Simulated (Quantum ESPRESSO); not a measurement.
# PbSe (Fm-3m): a volume series of phonon spectra

Wanted: mode Grüneisen parameters of PbSe and a free-energy fit over volumes.

What experiment has found for this phase:
- heat capacity C_P per formula unit 50 J/mol/K near room temperature (given in “The role of ionized impurity scattering on the thermoelectric performances of rock salt AgPbmSnSe2+m”, 2016, arxiv:1604.03822)

Method: DFT LDA, scalar-relativistic, plane waves, GBRV ultrasoft pseudopotentials, in Quantum ESPRESSO 7.5.

## 1. The structure

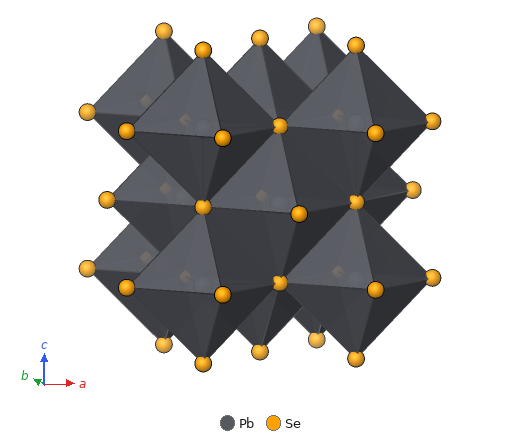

Start, viewed slightly off an axis; lead dark grey, selenium orange. This picture shows the conventional cell, with its axes. Some periodic images of atoms are drawn too.

## 2. Probe on a coarse mesh

A cheap single point shows whether the cell is a metal or an insulator and how far it is from rest; that sets the k-mesh and the occupations of what follows.

File probe.in:

```
&control
   calculation = 'scf'
   prefix = 'x'
   outdir = './tmp'
   pseudo_dir = './pseudo'
   tprnfor = .true.
   tstress = .true.
   verbosity = 'high'
/
&system
   ibrav = 0
   nat = 2
   ntyp = 2
   ecutwfc = 40.0
   ecutrho = 240.0
   occupations = 'smearing'
   smearing = 'gaussian'
   degauss = 0.01
/
&electrons
   conv_thr = 1.0d-07
   mixing_beta = 0.7
   electron_maxstep = 100
/
ATOMIC_SPECIES
 Pb    207.2000  Pb.upf
 Se     78.9710  Se.upf
CELL_PARAMETERS angstrom
     0.000000000    3.060650000    3.060650000
     3.060650000    0.000000000    3.060650000
     3.060650000    3.060650000    0.000000000
ATOMIC_POSITIONS crystal
 Pb     0.000000000   0.000000000   0.000000000
 Se     0.500000000   0.500000000   0.500000000
K_POINTS automatic
 6 6 6 0 0 0
```

Run with:

```sh
$ OMP_NUM_THREADS=1 mpirun -n 8 pw.x -nk 8 -in probe.in > probe.out
```

The program printed:

```text
Program PWSCF v.7.5

     This program is part of the open-source Quantum ESPRESSO suite
     for quantum simulation of materials; please cite
         "P. Giannozzi et al., J. Phys.:Condens. Matter 21 395502 (2009);
         "P. Giannozzi et al., J. Phys.:Condens. Matter 29 465901 (2017);
         "P. Giannozzi et al., J. Chem. Phys. 152 154105 (2020);
     in publications or presentations arising from this work. More details at

     Message from routine setup:
     using ibrav=0 with symmetry is DISCOURAGED, use correct ibrav instead

     G-vector sticks info
     --------------------
     sticks:   dense  smooth     PW     G-vecs:    dense   smooth      PW
     Sum        1111     745    223                24309    13323    2229

     Using Slab Decomposition

     bravais-lattice index     =            0
     lattice parameter (alat)  =       8.1795  a.u.
     unit-cell volume          =     386.9614 (a.u.)^3
     number of atoms/cell      =            2
     number of atomic types    =            2
     number of electrons       =        20.00
     number of Kohn-Sham states=           14
     kinetic-energy cutoff     =      40.0000  Ry
     charge density cutoff     =     240.0000  Ry
     scf convergence threshold =      1.0E-07
     mixing beta               =       0.7000
     number of iterations used =            8  plain     mixing
     Exchange-correlation= SLA  PZ   NOGX NOGC
                           (   1   1   0   0   0   0   0)

     celldm(1)=   8.179515  celldm(2)=   0.000000  celldm(3)=   0.000000
     celldm(4)=   0.000000  celldm(5)=   0.000000  celldm(6)=   0.000000

     crystal axes: (cart. coord. in units of alat)
               a(1) = (   0.000000   0.707107   0.707107 )
               a(2) = (   0.707107   0.000000   0.707107 )
               a(3) = (   0.707107   0.707107   0.000000 )

     reciprocal axes: (cart. coord. in units 2 pi/alat)
               b(1) = ( -0.707107  0.707107  0.707107 )
               b(2) = (  0.707107 -0.707107  0.707107 )
               b(3) = (  0.707107  0.707107 -0.707107 )

     PseudoPot. # 1 for Pb read from file:
     ./pseudo/Pb.upf
     Pseudo is Ultrasoft + core correction, Zval = 14.0
     Using radial grid of  899 points,  6 beta functions with:
                l(1) =   0
                l(2) =   0
                l(3) =   1
                l(4) =   1
                l(5) =   2
                l(6) =   2
     Q(r) pseudized with  6 coefficients,  rinner =    1.000   1.000   1.000
                                                       1.000   1.000

     PseudoPot. # 2 for Se read from file:
     ./pseudo/Se.upf
     Pseudo is Ultrasoft + core correction, Zval =  6.0
     Using radial grid of  877 points,  6 beta functions with:
                l(1) =   0
                l(2) =   0
                l(3) =   1
                l(4) =   1
                l(5) =   2
                l(6) =   2
     Q(r) pseudized with  8 coefficients,  rinner =    1.300   1.300   1.300
                                                       1.300   1.300

     atomic species   valence    mass     pseudopotential
     Pb               14.00   207.20000     Pb( 1.00)
     Se                6.00    78.97100     Se( 1.00)

     48 Sym. Ops., with inversion, found

                                    s                        frac. trans.

      isym =  1     identity

 cryst.   s( 1) = (     1          0          0      )
                  (     0          1          0      )
                  (     0          0          1      )

 cart.    s( 1) = (  1.0000000 -0.0000000  0.0000000 )
                  ( -0.0000000  1.0000000  0.0000000 )
                  ( -0.0000000  0.0000000  1.0000000 )

      isym =  2     180 deg rotation - cart. axis [0,0,1]

 cryst.   s( 2) = (     0          1         -1      )
                  (     1          0         -1      )
                  (     0          0         -1      )

 cart.    s( 2) = ( -1.0000000  0.0000000  0.0000000 )
                  (  0.0000000 -1.0000000  0.0000000 )
                  (  0.0000000 -0.0000000  1.0000000 )

      isym =  3     180 deg rotation - cart. axis [0,1,0]

 cryst.   s( 3) = (     0         -1          1      )
                  (     0         -1          0      )
                  (     1         -1          0      )

 cart.    s( 3) = ( -1.0000000 -0.0000000 -0.0000000 )
                  (  0.0000000  1.0000000 -0.0000000 )
                  (  0.0000000  0.0000000 -1.0000000 )

      isym =  4     180 deg rotation - cart. axis [1,0,0]

 cryst.   s( 4) = (    -1          0          0      )
                  (    -1          0          1      )
                  (    -1          1          0      )

 cart.    s( 4) = (  1.0000000  0.0000000 -0.0000000 )
                  ( -0.0000000 -1.0000000 -0.0000000 )
                  ( -0.0000000 -0.0000000 -1.0000000 )

      isym =  5     180 deg rotation - cart. axis [1,1,0]

 cryst.   s( 5) = (    -1          0          1      )
[...]
cart.    s( 5) = ( -0.0000000  1.0000000 -0.0000000 )
[...]
isym =  6     180 deg rotation - cart. axis [1,-1,0]

 cryst.   s( 6) = (     0         -1          0      )
[...]
cart.    s( 6) = (  0.0000000 -1.0000000 -0.0000000 )
[...]
isym =  7      90 deg rotation - cart. axis [0,0,-1]

 cryst.   s( 7) = (     0          1          0      )
[...]
cart.    s( 7) = (  0.0000000  1.0000000  0.0000000 )
[...]
isym =  8      90 deg rotation - cart. axis [0,0,1]

 cryst.   s( 8) = (     1          0         -1      )
[...]
cart.    s( 8) = ( -0.0000000 -1.0000000  0.0000000 )
[...]
isym =  9     180 deg rotation - cart. axis [1,0,1]

 cryst.   s( 9) = (    -1          1          0      )
[...]
cart.    s( 9) = (  0.0000000  0.0000000  1.0000000 )
[...]
isym = 10     180 deg rotation - cart. axis [-1,0,1]

 cryst.   s(10) = (     0          0         -1      )
[...]
cart.    s(10) = ( -0.0000000  0.0000000 -1.0000000 )
[...]
isym = 11      90 deg rotation - cart. axis [0,1,0]

 cryst.   s(11) = (     0          0          1      )
[...]
cart.    s(11) = ( -0.0000000 -0.0000000  1.0000000 )
[...]
isym = 12      90 deg rotation - cart. axis [0,-1,0]

 cryst.   s(12) = (     1         -1          0      )
[...]
5.5961   7.0141   9.7416  12.3096  12.3096  12.9892

     occupation numbers
     1.0000   1.0000   1.0000   1.0000   1.0000   1.0000   1.0000   1.0000
     1.0000   1.0000   0.0000   0.0000   0.0000   0.0000

          k = 0.3536 0.1179-0.1179 (  1651 PWs)   bands (ev):

    -8.9272  -8.8879  -8.8866  -8.8635  -8.8566  -5.0912  -0.0230   5.4574
     5.4814   6.4586   9.7442  11.4171  11.6344  13.3152

     occupation numbers
     1.0000   1.0000   1.0000   1.0000   1.0000   1.0000   1.0000   1.0000
     1.0000   1.0000   0.0000   0.0000   0.0000   0.0000

          k =-0.2357-0.4714 0.4714 (  1653 PWs)   bands (ev):

    -8.9345  -8.8979  -8.8791  -8.8590  -8.8485  -4.6449  -0.7815   5.0554
     5.7439   6.3868   9.5776  10.5161  11.2190  14.7477

     occupation numbers
     1.0000   1.0000   1.0000   1.0000   1.0000   1.0000   1.0000   1.0000
     1.0000   1.0000   0.0000   0.0000   0.0000   0.0000

          k =-0.1179-0.3536 0.3536 (  1644 PWs)   bands (ev):

    -8.9212  -8.9028  -8.8763  -8.8587  -8.8574  -4.7655  -0.6556   4.7405
     6.2894   7.1386   8.8985   9.8059  11.7164  15.1910

     occupation numbers
     1.0000   1.0000   1.0000   1.0000   1.0000   1.0000   1.0000   1.0000
     1.0000   1.0000   0.0000   0.0000   0.0000   0.0000

          k = 0.0000-0.2357 0.2357 (  1646 PWs)   bands (ev):

[...]
occupation numbers
[...]
k = 0.4714 0.0000-0.0000 (  1668 PWs)   bands (ev):

[...]
occupation numbers
[...]
k =-0.1179-0.5893 0.5893 (  1662 PWs)   bands (ev):

[...]
occupation numbers
[...]
k =-0.0000-0.4714 0.4714 (  1668 PWs)   bands (ev):

[...]
occupation numbers
[...]
k =-0.7071 0.0000 0.0000 (  1660 PWs)   bands (ev):

    -9.0185  -8.9032  -8.8656  -8.8382  -8.8382  -4.3556   0.3294   2.8333
[...]
occupation numbers
     1.0000   1.0000   1.0000   1.0000   1.0000   1.0000   1.0000   1.0000
[...]
k =-0.2357-0.4714 0.7071 (  1657 PWs)   bands (ev):

    -8.9529  -8.8879  -8.8848  -8.8560  -8.8507  -4.6774  -0.3427   4.3847
[...]
occupation numbers
     1.0000   1.0000   1.0000   1.0000   1.0000   1.0000   1.0000   1.0000
     1.0000   1.0000   0.0000   0.0000   0.0000   0.0000

          k =-0.1179-0.3536 0.5893 (  1652 PWs)   bands (ev):

    -8.9625  -8.8915  -8.8715  -8.8678  -8.8440  -4.4323  -0.5341   4.0490
     4.2593   7.0282   9.3657  12.0511  12.4337  15.1863

     occupation numbers
     1.0000   1.0000   1.0000   1.0000   1.0000   1.0000   1.0000   1.0000
     1.0000   1.0000   0.0000   0.0000   0.0000   0.0000

          k =-0.7071 0.2357 0.0000 (  1646 PWs)   bands (ev):

    -8.9916  -8.8877  -8.8792  -8.8552  -8.8382  -4.3339  -0.1557   3.1931
     4.0545   6.2010  10.6980  12.1555  13.2403  14.2961

     occupation numbers
     1.0000   1.0000   1.0000   1.0000   1.0000   1.0000   1.0000   1.0000
     1.0000   1.0000   0.0000   0.0000   0.0000   0.0000

     the Fermi energy is     7.9064 ev

!    total energy              =    -207.29383130 Ry
     estimated scf accuracy    <       0.00000002 Ry
     smearing contrib. (-TS)   =      -0.00012945 Ry
     internal energy E=F+TS    =    -207.29370186 Ry

     The total energy is F=E-TS. E is the sum of the following terms:
     one-electron contribution =     -39.78771637 Ry
     hartree contribution      =      32.66012189 Ry
     xc contribution           =     -92.38530367 Ry
     ewald contribution        =    -107.78080371 Ry

     convergence has been achieved in   7 iterations

     negative rho (up, down):  1.519E-02 0.000E+00

     Forces acting on atoms (cartesian axes, Ry/au):

     atom    1 type  1   force =     0.00000000    0.00000000    0.00000000
     atom    2 type  2   force =    -0.00000000    0.00000000    0.00000000
     The non-local contrib.  to forces
     atom    1 type  1   force =    -0.00000000    0.00000000   -0.00000000
     atom    2 type  2   force =    -0.00000000   -0.00000000    0.00000000
     The ionic contribution  to forces
     atom    1 type  1   force =    -0.00000000   -0.00000000   -0.00000000
     atom    2 type  2   force =    -0.00000000    0.00000000   -0.00000000
     The local contribution  to forces
     atom    1 type  1   force =     0.00000000    0.00000000    0.00000000
     atom    2 type  2   force =     0.00000000   -0.00000000    0.00000000
     The core correction contribution to forces
     atom    1 type  1   force =     0.00000000    0.00000000    0.00000000
     atom    2 type  2   force =     0.00000000    0.00000000    0.00000000
     The Hubbard contrib.    to forces
     atom    1 type  1   force =     0.00000000    0.00000000    0.00000000
     atom    2 type  2   force =     0.00000000    0.00000000    0.00000000
     The SCF correction term to forces
     atom    1 type  1   force =     0.00000000   -0.00000000    0.00000000
     atom    2 type  2   force =    -0.00000000    0.00000000    0.00000000

     Total force =     0.000000     Total SCF correction =     0.000000

     Computing stress (Cartesian axis) and pressure

     negative rho (up, down):  1.519E-02 0.000E+00
          total   stress  (Ry/bohr**3)                   (kbar)     P=      -23.12
  -0.00015717   0.00000000   0.00000000          -23.12        0.00        0.00
   0.00000000  -0.00015717   0.00000000            0.00      -23.12        0.00
   0.00000000   0.00000000  -0.00015717            0.00        0.00      -23.12

     kinetic stress (kbar)   8144.31      0.00     -0.00
                               -0.00   8144.31      0.00
                                0.00      0.00   8144.31

     local   stress (kbar)   -223.19     -0.00      0.00
                               -0.00   -223.19      0.00
                                0.00      0.00   -223.19

     nonloc. stress (kbar)   5800.73     -0.00     -0.00
                               -0.00   5800.73     -0.00
                               -0.00     -0.00   5800.73

     hartree stress (kbar)   4138.63     -0.00     -0.00
                               -0.00   4138.63     -0.00
                               -0.00     -0.00   4138.63

     exc-cor stress (kbar)  23567.07      0.00      0.00
                                0.00  23567.07      0.00
                                0.00      0.00  23567.07

     corecor stress (kbar) -27792.88      0.00     -0.00
                                0.00 -27792.88     -0.00
                               -0.00     -0.00 -27792.88

     ewald   stress (kbar) -13657.78      0.00      0.00
                                0.00 -13657.78      0.00
                                0.00      0.00 -13657.78

     hubbard stress (kbar)      0.00      0.00      0.00
                                0.00      0.00      0.00
                                0.00      0.00      0.00

     DFT-D   stress (kbar)      0.00      0.00      0.00
[...]
XDM     stress (kbar)      0.00      0.00      0.00
[...]
dft-nl  stress (kbar)      0.00      0.00      0.00
                                0.00      0.00      0.00
                                0.00      0.00      0.00

     TS-vdW  stress (kbar)      0.00      0.00      0.00
                                0.00      0.00      0.00
                                0.00      0.00      0.00

     MDB     stress (kbar)      0.00      0.00      0.00
                                0.00      0.00      0.00
                                0.00      0.00      0.00

     3D-RISM stress (kbar)      0.00      0.00      0.00
                                0.00      0.00      0.00
                                0.00      0.00      0.00

     Writing all to output data dir ./tmp/x.save/ :
     XML data file, charge density, pseudopotentials, collected wavefunctions

   JOB DONE.
```

Wall time 2.4 s (8 MPI ranks of Arm Neoverse V1, shared host).

Numbers from this step:

- volume per atom: 28.67 Å³
- pressure: -2.312 GPa
- gap on the k-mesh: 0.1883 eV

The start is under -2.3 GPa at this level and looks like an insulator or semiconductor on this mesh.

(Continued in part 2 of 6.)

[Logs are printed without paths, hosts, clocks, repeated set-up lines and the standing remarks that a program may print on its own settings, such as how far it seeks lower states.]

[Hosts, paths, dates, database ids (printed as entryN), source tags and the programs' standing remarks are cut or masked in the printed files.]

[A step with changed settings may run another functional than the one named; its input shows which.]

[Of the runs on displaced cells, only some may be shown.]
